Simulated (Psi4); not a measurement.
# HSE06/def2-TZVP run of CSeO (carbonyl selenide)

What is the vertical singlet–triplet gap of CSeO (carbonyl selenide) at HSE06/def2-TZVP? 

The results are computed with Psi4 1.11.

**Experimental background.**

From NIST CCCBDB, for the gas: dipole moment 0.75 D.

The runs below are set against these values where they give the same quantity.

### Step 1. The molecule

CSeO: 3 atoms, total charge 0, spin state singlet. SMILES: `O=C=[Se]`. Geometry: relaxed at PBE0-D4/def2-TZVP.

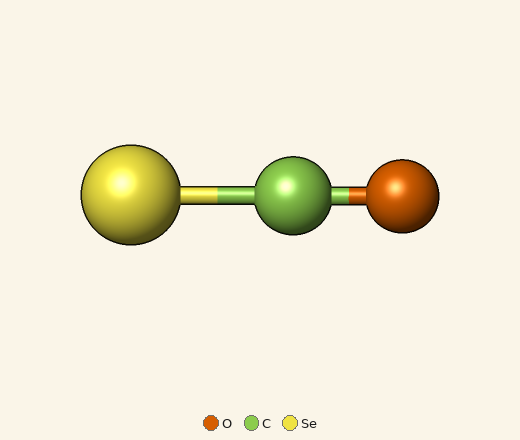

The structure, seen from a chosen angle (oxygen orange, carbon green, selenium yellow).

### Step 2. The energy at HSE06/def2-TZVP

The input, cose.xyz:

```xyz
3
COSe
O     -0.819960     0.994920    -0.346520
C     -0.114120     0.138480    -0.048230
Se     0.934090    -1.133390     0.394750
```

The input, run.py:

```python
import psi4

psi4.set_memory(2200000000)
psi4.set_num_threads(1)
psi4.core.set_output_file('run.log', False)

with open('cose.xyz') as f:
    atoms = ''.join(f.readlines()[2:])
mol = psi4.geometry('0 1\n' + atoms + 'symmetry c1\nno_reorient\nno_com')

psi4.set_options({
    'basis': 'def2-TZVP',
    'puream': True,
    'e_convergence': 1e-09,
    'd_convergence': 1e-08,
    'scf_type': 'pk',
    'dft_radial_points': 99,
    'dft_spherical_points': 590,
})

energy_value, wavefunction = psi4.energy("hse06", return_wfn=True)
psi4.oeprop(wavefunction, "MAYER_INDICES", "QUADRUPOLE", "WIBERG_LOWDIN_INDICES")
print('E =', round(energy_value, 9))
```

Command:

```console
python run.py
```

run.log (excerpt; [...] marks lines left out):

```text
[...]
  Running in c1 symmetry.
[...]
  Nuclear repulsion =  135.757233553286937
[...]
  Multiplicity = 1
[...]
  Nalpha       = 24
  Nbeta        = 24
[...]
    Number of basis functions: 110
[...]
   @RKS iter   1: -2513.81172020349277   -1.98606e+00   1.92059e-02 DIIS/ADIIS
[...]
   @RKS iter  12: -2514.53050969054129   -1.81899e-12   1.26140e-09 DIIS
[...]
    Orbital Energies [Eh]
    ---------------------
    Doubly Occupied:
       1A   -454.297365     2A    -58.235055     3A    -52.238255
       4A    -52.235870     5A    -52.235870     6A    -19.285125
       7A    -10.373937     8A     -7.907766     9A     -5.833021
      10A     -5.824156    11A     -5.824156    12A     -2.156275
      13A     -2.151961    14A     -2.151961    15A     -2.144534
      16A     -2.144534    17A     -1.166059    18A     -0.786088
      19A     -0.561757    20A     -0.482847    21A     -0.482847
      22A     -0.460154    23A     -0.281647    24A     -0.281647
[...]
  @RKS Final Energy: -2514.53050969054129
   => Energetics <=
    Nuclear Repulsion Energy =            135.7572335532869374
    One-Electron Energy =               -3767.3447035003955534
    Two-Electron Energy =                1193.8097837678110409
    DFT Exchange-Correlation Energy =     -76.7528235112434203
    Empirical Dispersion Energy =           0.0000000000000000
    VV10 Nonlocal Energy =                  0.0000000000000000
    Total Energy =                      -2514.5305096905412938
[...]
 Multipole Moments:
 ------------------------------------------------------------------------------------
     Multipole            Electronic (a.u.)      Nuclear  (a.u.)        Total (a.u.)
 ------------------------------------------------------------------------------------
 L = 1.  Multiply by 2.5417464519 to convert [e a0] to [Debye]
 Dipole X            :        -46.1483732           46.3259935            0.1776202
 Dipole Y            :         55.9944231          -56.2099414           -0.2155183
 Dipole Z            :        -19.5024241           19.5774871            0.0750630
 Magnitude           :                                                    0.2891912
 L = 2.  Multiply by 1.3450342976 to convert [e a0^2] to [Debye ang]
 Quadrupole XX       :       -146.6361661          125.4252095          -21.2109566
 Quadrupole XY       :        151.9126152         -152.1865624           -0.2739472
[...]
```

The script printed:

```text
E = -2514.530509691
```

It took 29 s on 1 thread of AMD EPYC 7R43 (Zen 3), shared host; peak memory 1.1 GiB.

### Step 3. The triplet: energy and forces at UHSE06/def2-TZVP

The input, calc.dat:

```
memory 2200 mb

molecule system {
  0 3
  O     -0.819960     0.994920    -0.346520
  C     -0.114120     0.138480    -0.048230
  Se     0.934090    -1.133390     0.394750
  symmetry c1
}

set {
  basis                def2-TZVP
  reference            uks
  puream               true
  e_convergence        1e-09
  d_convergence        1e-08
  scf_type             pk
  dft_radial_points    99
  dft_spherical_points 590
  maxiter              100
}

e, wfn = gradient("hse06", return_wfn=True)
```

Command:

```console
psi4 calc.dat calc.out -n 1
```

calc.out (excerpt; [...] marks lines left out):

```text
[...]
  Running in c1 symmetry.
[...]
  Nuclear repulsion =  135.757233553286994
[...]
  Multiplicity = 3
[...]
  Nalpha       = 25
  Nbeta        = 23
[...]
    Number of basis functions: 110
[...]
   @UKS iter   1: -2513.68012531808972   -1.85447e+00   1.86565e-02 ADIIS/DIIS
[...]
   @UKS iter  19: -2514.36690774320732   -3.18323e-12   9.54689e-09 DIIS
[...]
   @S^2 Observed:                2.007390265E+00
[...]
  @UKS Final Energy: -2514.36690774320732
   => Energetics <=
    Nuclear Repulsion Energy =            135.7572335532869943
    One-Electron Energy =               -3766.4723651789540781
    Two-Electron Energy =                1193.1411335177228921
    DFT Exchange-Correlation Energy =     -76.7929096352633564
    Empirical Dispersion Energy =           0.0000000000000000
    VV10 Nonlocal Energy =                  0.0000000000000000
    Total Energy =                      -2514.3669077432073209
[...]
 Multipole Moments:
 ------------------------------------------------------------------------------------
     Multipole            Electronic (a.u.)      Nuclear  (a.u.)        Total (a.u.)
 ------------------------------------------------------------------------------------
 L = 1.  Multiply by 2.5417464519 to convert [e a0] to [Debye]
 Dipole X            :         -0.0000228            0.0000204           -0.0000023
 Dipole Y            :         -0.0000043            0.0000033           -0.0000010
 Dipole Z            :         -7.7489708            6.9137847           -0.8351861
 Magnitude           :                                                    0.8351861
[...]
  -Total Gradient:
     Atom            X                  Y                   Z
    ------   -----------------  -----------------  -----------------
       1        0.000000195889     0.000000594543    -0.098732410498
       2       -0.000000572332    -0.000001034926     0.038940035300
       3        0.000000376525     0.000000440402     0.059793610421
[...]
```

Run time: 98 s. Hardware: 1 thread of AMD EPYC 7R43 (Zen 3), shared host; peak memory 1.1 GiB.

### Step 4. Results

At HSE06/def2-TZVP:

| quantity | value |
| --- | --- |
| singlet: total energy | -2514.53051 Eh |
| singlet: dipole moment | 0.74 D |
| singlet: HOMO energy | -7.66 eV |
| singlet: LUMO energy | -1.40 eV |
| singlet: HOMO–LUMO gap | 6.26 eV |
| triplet: total energy | -2514.36691 Eh |
| triplet: dipole moment | 2.12 D |
| triplet: HOMO energy (highest over α and β) | -3.20 eV |
| triplet: ⟨S²⟩ | 2.007 |
| triplet: largest force on an atom | 5.077 eV/Å |
| vertical energy of the triplet above the singlet | 4.452 eV |

In words: At this shape the triplet lies 4.45 eV (103 kcal/mol) above the singlet. At HSE06/def2-TZVP: Experiment gives 0.75 D for the dipole moment (NIST CCCBDB), so the computed value is 0.01 D (2.0 %) too low.
